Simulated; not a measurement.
**Field-gradient calculation, with input and output: Zr15VO32 (charge +1) (part 1 of 4)**

Zr15VO32 (defect cell, 48 atoms in the cell, total charge +1), computed with DFT, PBE, plane waves, PAW, no spin polarisation.

The structure derives from an entry of the Crystallography Open Database.

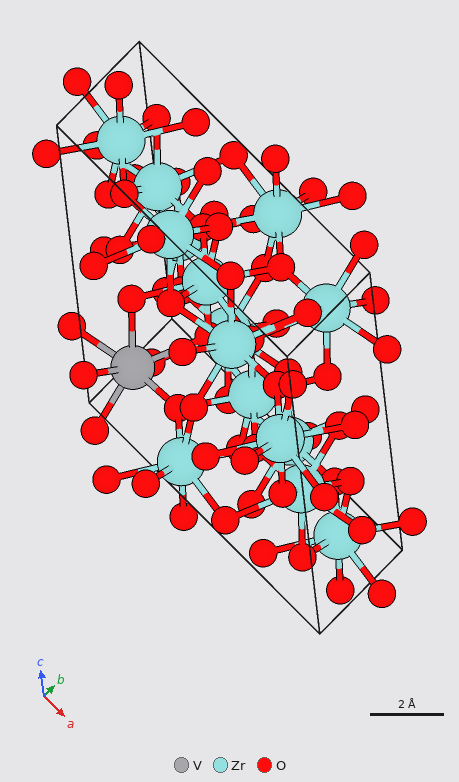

Fig. 1: The input geometry (ball-and-stick view of the cell of the calculation, seen slightly off an axis; bonded neighbours outside the cell are drawn too).

**Key numbers**

```csv
quantity,value
outcome,converged
electrons treated,384
free energy,−83919.1293 eV
Fermi energy,10.324 eV
gap on the k-point mesh,0.53 eV
pressure,3.26 GPa
field gradient V_zz (10²¹ V/m²),"V 1.79, Zr 5.18, Zr 5.11, Zr 5.08, Zr 5.59, Zr 5.66, Zr 5.03, Zr 4.53 (the first 8 of 48 sites)"
largest force (length of the vector),3.363 eV/Å
hardware,"4 threads of Intel Xeon (Granite Rapids), 64 GiB of memory available, shared host"
wall time,61 s (CPU time 3.9 min)
peak memory,3.5 GiB
```

**Remarks**

Settings chosen away from the usual ones: scf.occupations.width = null, scf.occupations.method = "tetrahedron_uncorrected". Warnings of the run: the field gradients leave out spin–orbit coupling.

**The input**
```yaml
crystal:
  lattice:
    - [-5.9964618041, 5.2023, 5.2551587544]
    - [4.3009381959, -5.2023, 5.2551587544]
    - [5.9964618041, 5.2023, -5.2551587544]
  atoms:
    - { symbol: V, position: [0.12435, 0.2426, 0.15795] }
    - { symbol: Zr, position: [0.62435, 0.7426, 0.15795] }
    - { symbol: Zr, position: [0.62435, 0.2426, 0.65795] }
    - { symbol: Zr, position: [0.12435, 0.7426, 0.65795] }
    - { symbol: Zr, position: [0.41535, 0.5074, 0.63175] }
    - { symbol: Zr, position: [0.91535, 0.0074, 0.63175] }
    - { symbol: Zr, position: [0.91535, 0.5074, 0.13175] }
    - { symbol: Zr, position: [0.41535, 0.0074, 0.13175] }
    - { symbol: Zr, position: [0.87565, 0.7574, 0.84205] }
    - { symbol: Zr, position: [0.37565, 0.2574, 0.84205] }
    - { symbol: Zr, position: [0.37565, 0.7574, 0.34205] }
    - { symbol: Zr, position: [0.87565, 0.2574, 0.34205] }
    - { symbol: Zr, position: [0.58465, 0.4926, 0.36825] }
    - { symbol: Zr, position: [0.08465, 0.9926, 0.36825] }
    - { symbol: Zr, position: [0.08465, 0.4926, 0.86825] }
    - { symbol: Zr, position: [0.58465, 0.9926, 0.86825] }
    - { symbol: O, position: [0.61755, 0.4641, 0.60245] }
    - { symbol: O, position: [0.11755, 0.9641, 0.60245] }
    - { symbol: O, position: [0.11755, 0.4641, 0.10245] }
    - { symbol: O, position: [0.61755, 0.9641, 0.10245] }
    - { symbol: O, position: [0.13835, 0.2859, 0.40345] }
    - { symbol: O, position: [0.63835, 0.7859, 0.40345] }
    - { symbol: O, position: [0.63835, 0.2859, 0.90345] }
    - { symbol: O, position: [0.13835, 0.7859, 0.90345] }
    - { symbol: O, position: [0.38245, 0.5359, 0.39755] }
    - { symbol: O, position: [0.88245, 0.0359, 0.39755] }
    - { symbol: O, position: [0.88245, 0.5359, 0.89755] }
    - { symbol: O, position: [0.38245, 0.0359, 0.89755] }
    - { symbol: O, position: [0.86165, 0.7141, 0.59655] }
    - { symbol: O, position: [0.36165, 0.2141, 0.59655] }
    - { symbol: O, position: [0.36165, 0.7141, 0.09655] }
    - { symbol: O, position: [0.86165, 0.2141, 0.09655] }
    - { symbol: O, position: [0.3389, 0.20785, 0.20045] }
    - { symbol: O, position: [0.8389, 0.70785, 0.20045] }
    - { symbol: O, position: [0.8389, 0.20785, 0.70045] }
    - { symbol: O, position: [0.3389, 0.70785, 0.70045] }
    - { symbol: O, position: [0.4926, 0.54215, 0.88105] }
    - { symbol: O, position: [0.9926, 0.04215, 0.88105] }
    - { symbol: O, position: [0.9926, 0.54215, 0.38105] }
    - { symbol: O, position: [0.4926, 0.04215, 0.38105] }
    - { symbol: O, position: [0.6611, 0.79215, 0.79955] }
    - { symbol: O, position: [0.1611, 0.29215, 0.79955] }
    - { symbol: O, position: [0.1611, 0.79215, 0.29955] }
    - { symbol: O, position: [0.6611, 0.29215, 0.29955] }
    - { symbol: O, position: [0.5074, 0.45785, 0.11895] }
    - { symbol: O, position: [0.0074, 0.95785, 0.11895] }
    - { symbol: O, position: [0.0074, 0.45785, 0.61895] }
    - { symbol: O, position: [0.5074, 0.95785, 0.61895] }
total_charge: 1
kpoints:
  mp_grid: { grid: [3, 3, 3] }
scf:
  occupations: { method: tetrahedron_uncorrected }
hamiltonian:
  xc: pbe
  pseudopotentials: { kind: paw }
output:
  forces: true
  stress: true
  populations: true
  efg:
    quadrupole_moments_barn: { V: -0.052, Zr: -0.176, O: -0.02558 }
    contact_densities: true
  write_density: true
  write_potential: true
  elf: true
  volumetric_format: npy
```

Launch command:
```bash
dft run input.yaml --threads 4 --pin off --max-ram 8192MiB --backend cpu --events-out ev --progress --plain --runs-dir out
```

**Output**
```
band count auto-derived: 242 (N_el = 384.0; filled up to band 192; 240 by the electrons, moments and atoms)
Zr: output.efg is read without spin–orbit coupling, which moves field gradients at and beside such atoms by some per cent and up to a factor of two; PAW files take it under magnetization.noncollinear and magnetization.spin_orbit
Engine: dft, x86_64-unknown-linux-gnu
Pseudopotentials: kind: paw
Pseudopotential: V, paw, valence charge 13, recommended cutoff 420 eV (normal), V.paw
Pseudopotential: Zr, paw, valence charge 12, recommended cutoff 420 eV (normal), Zr.paw
Pseudopotential: O, paw, valence charge 6, recommended cutoff 420 eV (normal), O.paw
Functional definition: PBE
  parameter kappa = 0.804
  parameter beta = 0.06672455060314922
  exchange = pbe_x(kappa = kappa, mu = beta*pi^2/3)
  correlation = pbe_c(beta = beta)
Crystal: 48 atoms, lattice volume = 563.039 Å³
Basis set: ecut = 420 eV, 11017 PW (Γ), exchange–correlation on 128×120×128 points (8 copies of the dense FFT grid, shifted against one another)
Bands: 242, of which v1, the nominal top of the filled ones, is band 192 counted from 1 (191 counted from 0)
Symmetry: 1 space group operations
Space group: P1 (ITA 1), of the structure as read, at distance tolerance 8.3e-5 Å
k-points: 14 of 27 (time reversal used)
Non-local potential: V, projectors of the file, l = 0: 3, l = 1: 2, l = 2: 3, l = 3: 1
Non-local potential: Zr, projectors of the file, l = 0: 3, l = 1: 2, l = 2: 2, l = 3: 2
Non-local potential: O, projectors of the file, l = 0: 2, l = 1: 2, l = 2: 1
PAW form: soft (Blöchl's): semilocal exchange-correlation on the pseudo side does not see the compensation charge
PAW one-centre angular grid: V, 590 points (default); XC on 64 Gauss nodes
PAW one-centre angular grid: Zr, 590 points (default); XC on 64 Gauss nodes
PAW one-centre angular grid: O, 110 points (default); XC on 64 Gauss nodes
Initial density: superposition of atomic densities (neutral atoms scaled as one to the charged cell's electrons: chi_scale 0, normalization atom), corrected by the library's trained network
Initial wavefunctions: pseudopotential atomic-orbital guess
Functional: x = pbe(κ = 0.804, μ = 0.2195149727645171), c = pbe(β = 0.06672455060314922)
SCF iter   1: F=—  HF=-83919.807232 eV  |F-HF|=—  |Δ(HF+E_count)|=         —  Δρ=2.40e-2  dr2=6.19e0  ethr=1.77e-3  ⟨swp⟩=5.0  Hψ=10899  notcnv=0  defer=443
preconditioner: auto → Resta (q_TF=auto, 2.560 Å⁻¹)  ε∞=4.2  [insulator: Δε(μ)=1.697 eV  Ē_g=16.189 eV  n_scr=160 (ndim 8)  ℏωp=29.1 eV  f_vac=0.029  ε∞_Penn≈4.2]
SCF iter   2: F=—  HF=-83922.790812 eV  |F-HF|=—  |Δ(HF+E_count)|=    2.98e0  Δρ=1.23e-1  dr2=1.40e2  ethr=1.61e-3  ⟨swp⟩=3.0  Hψ=6718  notcnv=0  defer=630  recentre
SCF iter   3: F=—  HF=-83919.511097 eV  |F-HF|=—  |Δ(HF+E_count)|=    3.28e0  Δρ=1.87e-2  dr2=3.72e0  ethr=1.61e-3  ⟨swp⟩=3.0  Hψ=5586  notcnv=0  defer=630
SCF iter   4: F=—  HF=-83919.304809 eV  |F-HF|=—  |Δ(HF+E_count)|=   2.06e-1  Δρ=1.16e-2  dr2=1.48e0  ethr=9.69e-4  ⟨swp⟩=2.0  Hψ=3484  notcnv=0  defer=614
SCF iter   5: F=—  HF=-83919.188024 eV  |F-HF|=—  |Δ(HF+E_count)|=   1.17e-1  Δρ=9.60e-3  dr2=5.68e-1  ethr=3.85e-4  ⟨swp⟩=2.0  Hψ=5292  notcnv=0  defer=628
SCF iter   6: F=—  HF=-83919.184117 eV  |F-HF|=—  |Δ(HF+E_count)|=   3.91e-3  Δρ=9.34e-3  dr2=7.59e-1  ethr=1.48e-4  ⟨swp⟩=2.0  Hψ=4085  notcnv=0  defer=630
SCF iter   7: F=—  HF=-83919.183279 eV  |F-HF|=—  |Δ(HF+E_count)|=   8.39e-4  Δρ=9.69e-3  dr2=8.89e-1  ethr=1.48e-4  ⟨swp⟩=2.0  Hψ=2992  notcnv=0  defer=630
SCF iter   8: F=—  HF=-83919.141103 eV  |F-HF|=—  |Δ(HF+E_count)|=   4.22e-2  Δρ=3.68e-3  dr2=1.28e-1  ethr=1.48e-4  ⟨swp⟩=2.0  Hψ=2828  notcnv=0  defer=630
SCF iter   9: F=—  HF=-83919.141171 eV  |F-HF|=—  |Δ(HF+E_count)|=   6.78e-5  Δρ=3.79e-3  dr2=1.42e-1  ethr=3.33e-5  ⟨swp⟩=1.0  Hψ=3004  notcnv=0  defer=630
SCF iter  10: F=—  HF=-83919.130557 eV  |F-HF|=—  |Δ(HF+E_count)|=   1.06e-2  Δρ=8.49e-4  dr2=6.54e-3  ethr=3.33e-5  ⟨swp⟩=2.0  Hψ=2910  notcnv=0  defer=630
SCF iter  11: F=—  HF=-83919.130122 eV  |F-HF|=—  |Δ(HF+E_count)|=   4.35e-4  Δρ=1.82e-4  dr2=2.29e-4  ethr=1.70e-6  ⟨swp⟩=2.0  Hψ=5456  notcnv=0  defer=630
SCF iter  12: F=—  HF=-83919.130104 eV  |F-HF|=—  |Δ(HF+E_count)|=   1.84e-5  Δρ=6.83e-5  dr2=3.26e-5  ethr=5.96e-8  ⟨swp⟩=2.0  Hψ=4449  notcnv=0  defer=630
SCF iter  13: F=—  HF=-83919.129321 eV  |F-HF|=—  |Δ(HF+E_count)|=   7.82e-4  Δρ=2.73e-5  dr2=4.61e-6  ethr=8.49e-9  ⟨swp⟩=2.0  Hψ=4122  notcnv=0  defer=630
SCF iter  14: F=—  HF=-83919.129321 eV  |F-HF|=—  |Δ(HF+E_count)|=   8.42e-8  Δρ=1.41e-5  dr2=1.37e-6  ethr=1.20e-9  ⟨swp⟩=2.0  Hψ=4499  notcnv=0  defer=630
SCF iter  15: F=—  HF=-83919.129322 eV  |F-HF|=—  |Δ(HF+E_count)|=   8.39e-8  Δρ=6.65e-6  dr2=2.73e-7  ethr=3.56e-10  ⟨swp⟩=2.0  Hψ=4172  notcnv=0  defer=630
SCF iter  16: F=-83919.129322 eV  HF=-83919.129322 eV  |F-HF|=6.55e-9  |Δ(HF+E_count)|=   5.87e-8  Δρ=2.35e-6  dr2=2.95e-8  ethr=2.60e-11  ⟨swp⟩=12.9  Hψ=22424  notcnv=0
SCF 1 converged in 16 iterations: F = -83919.129322 eV  dr2 = 2.95e-8
  greatest PAW one-centre occupation: 1.000 electrons in one spin orbital (limit 2), on the V atom at site 0 (counted from 0), in its partial waves of l = 0
```

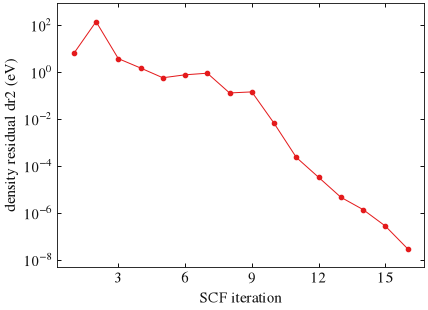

Fig. 2: Convergence of the self-consistent field: density residual dr2 against the SCF iteration. The residual comes down, with one marked jump up, by a factor of about 25, at step 2.

```
SCF converged after 16 iterations
Free energy (F): -83919.129322 eV
Harris-Foulkes:  -83919.129322 eV  (|F-HF|=6.55e-9)
Internal energy: -83919.129322 eV  (E = F + TS)
E sigma→0 (E₀):  -83919.129322 eV
Fermi energy:    10.324320 eV
--- Per-component energies (eV) ---
  E_band       = -1655.390708
  E_kinetic    = 10965.886341
  E_local      = -20916.521762  (includes V_loc(G=0)·N_el)
  E_nonlocal   = 2612.024264
  E_hartree    = 7131.776120
  E_xc         = -4940.632240
  E_vxc        = -6073.211954  (∫ρ·V_xc dr)
  E_paw        = -50453.961950  (= ΣΔE_a)
  E_vpaw       = -2507.192810  (= ΣTr[D̂ρ^β])
  E_aug_tail   = 0.079610  (compensation charges beyond the density's cutoff)
  E_ewald      = -28317.779704
  E_smearing   = -0.000000  (= −TS)
  E_closure    = 0.000000  (closes the sum)
  E_deformation_potential = 20.028827  (in the stress; not in F)
  Σ components = -83919.129322   (vs F -83919.129322, Δ=0.00e0)
--- Forces (eV/Å), atoms counted from 1 ---
  atom   1  V     -1.17895344     0.68067090    -0.34000471
  atom   2  Zr    -0.06857662    -0.01127091     0.00088880
  atom   3  Zr     0.08846111     0.14756910     0.00137010
  atom   4  Zr    -0.08672097     0.13834205     0.22293523
  atom   5  Zr     0.26828978     0.52167974    -0.06924223
  atom   6  Zr    -0.34572079    -0.48403241     0.43376977
  atom   7  Zr     0.29110112    -0.01269362    -0.34292817
  atom   8  Zr    -0.88936560     0.54153233    -0.28128690
  atom   9  Zr    -0.53116782    -0.16338741    -0.54906984
  atom  10  Zr     0.00120691    -0.10221276    -0.06093213
  atom  11  Zr     0.23942921    -0.09745334     0.32411745
  atom  12  Zr     0.23733434    -0.21040700    -0.19304431
  atom  13  Zr    -0.00940155     0.02409271     0.72081477
  atom  14  Zr     0.25731719     0.49530897    -0.21771024
  atom  15  Zr    -0.38287665    -0.31005245     0.27166411
  atom  16  Zr    -0.04379467    -0.37510250    -0.10570407
  atom  17  O     -0.03469351    -0.01126598     0.04287645
  atom  18  O     -0.02135663     0.01781179    -0.04690882
  atom  19  O     -0.78005911     1.66803194    -1.42496333
  atom  20  O      0.04645843     0.07542215     0.00965179
  atom  21  O     -1.33555094    -0.93386946     0.83063661
  atom  22  O      0.11360835     0.16928127    -0.10259420
  atom  23  O      0.02179958     0.26445551     0.04337649
  atom  24  O      0.23145206     0.05740900     0.06160816
  atom  25  O     -0.60870877    -0.73738602    -1.02956760
  atom  26  O      0.05461775     0.00304545     0.11480687
  atom  27  O      0.11002157    -0.06868995     0.12843164
  atom  28  O      0.11580924    -0.05501225    -0.04025381
  atom  29  O      0.27974225    -0.08008419    -0.03023436
  atom  30  O     -0.04678187    -0.32680718    -0.05468742
  atom  31  O      0.07427511    -0.15289474    -0.10031007
  atom  32  O     -0.83886954     0.93952207     0.89198514
  atom  33  O      1.94877391    -2.45191851    -1.22440306
  atom  34  O     -0.14246080     0.02591909     0.12451147
  atom  35  O     -0.10930610     0.14731609    -0.10340274
  atom  36  O     -0.14937739     0.01790410    -0.04828280
  atom  37  O      0.00128381    -0.07600073     0.12774858
  atom  38  O      2.72456727     1.70427895     0.47354597
  atom  39  O     -0.04555721    -0.06787406     0.01040565
  atom  40  O      0.02276703    -0.17961607     0.10529666
  atom  41  O     -0.07162903     0.08714760     0.19848038
  atom  42  O      0.09085294    -0.05595782    -0.06055104
  atom  43  O     -0.12375861    -0.06906125     0.08651635
  atom  44  O      0.19901055    -0.18766771    -0.07418839
  atom  45  O      0.04320589     0.16066185    -0.20352654
  atom  46  O      0.66056628    -0.70398969     1.68777792
  atom  47  O     -0.10455376     0.05528911    -0.10707844
  atom  48  O     -0.17268848    -0.01797450    -0.10232855
  max |Σ_I F_I| component: 2.18e-5 eV/Å
--- Stress (GPa, compression-positive) ---
        3.098892       0.262679      -0.515324
        0.262679       3.504793      -0.087749
       -0.515324      -0.087749       3.189391
  P = ⅓ Tr σ = 3.2644 GPa (32.644 kbar)
```
